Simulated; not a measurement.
# Single-point calculation, with input and output: C3H4Si

System: C3H4Si.
Method: RKS PBE-D4/def2-TZVPP.

The geometry comes from this level: PBE0-D4/def2-TZVP.

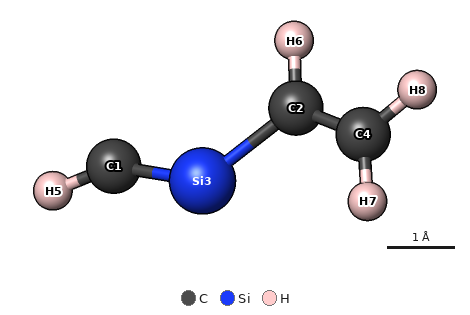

The structure (ball-and-stick view, seen at a tilt; atoms are numbered from 1 in the order of the input). Bond lengths as drawn: C–C 1.33 Å, C–H 1.08 to 1.09 Å and C–Si 1.63 to 1.84 Å.

### Key numbers

| quantity | value |
| --- | --- |
| outcome | converged |
| total energy | −11042.5450 eV |
| mean-field energy | −11042.3840 eV |
| dispersion energy | −0.1610 eV |
| SCF solution under orbital rotations | stable |
| hardware | 2 threads of Arm Neoverse V2, 23 GiB of memory available, shared host |
| wall time | 1.6 s (CPU time 3 s) |
| peak memory | 0.19 GiB |

### Input
```yaml
crystal:
  periodic: [false, false, false]
  atoms:
    - {symbol: C, position_ang: [1.454507, 2.121012, -0.448980]}
    - {symbol: C, position_ang: [-0.304717, -0.394451, 0.428088]}
    - {symbol: Si, position_ang: [0.573078, 0.770015, -0.700183]}
    - {symbol: C, position_ang: [-0.972347, -1.463376, -0.000678]}
    - {symbol: H, position_ang: [2.038482, 2.946096, -0.822348]}
    - {symbol: H, position_ang: [-0.256100, -0.169995, 1.490078]}
    - {symbol: H, position_ang: [-1.044077, -1.721270, -1.052309]}
    - {symbol: H, position_ang: [-1.477239, -2.127223, 0.694208]}
basis:
  gaussian: {orbitals: def2-TZVPP}
hamiltonian: {xc: pbe, dispersion: d4}
```

Command:
```bash
dft run in.yaml --threads 2 --pin off --events-out ev --progress --plain --max-ram 4352MiB
```

### Log
```
Functional definition: PBE
  name "PBE"
  cite "Perdew, Burke & Ernzerhof, Phys. Rev. Lett. 77, 3865 (1996) doi:10.1103/PhysRevLett.77.3865"
  parent pbe
  parameter kappa = 0.804
  parameter beta = 0.06672455060314922
  exchange = pbe_x(kappa = kappa, mu = beta*pi^2/3)
  correlation = pbe_c(beta = beta)
1064 factors; their error is unknown
mean field evaluation 1: about -11016.4278 eV, gradient 9.9e1 eV
mean field evaluation 2: about -10946.2237 eV, gradient 1.5e2 eV
mean field evaluation 4: about -11023.1554 eV, gradient 7.4e1 eV
mean field evaluation 8: about -11042.4125 eV, gradient 1.2e0 eV
mean field evaluation 16: about -11042.3840 eV, gradient 3.4e-3 eV
mean field -11042.38397328 eV, -405.8001262215 hartree, gradient 4.0e-5 eV, S^2 0.000000; 0 other end points of the search recorded, 0 dependent functions left out
reference -11042.38401185 eV, -405.8001276386 hartree; 18, 18 occupied and 173, 173 virtual orbitals, 1064 factors
Total energy: -11042.54499084 eV, -405.8060435076 hartree
```
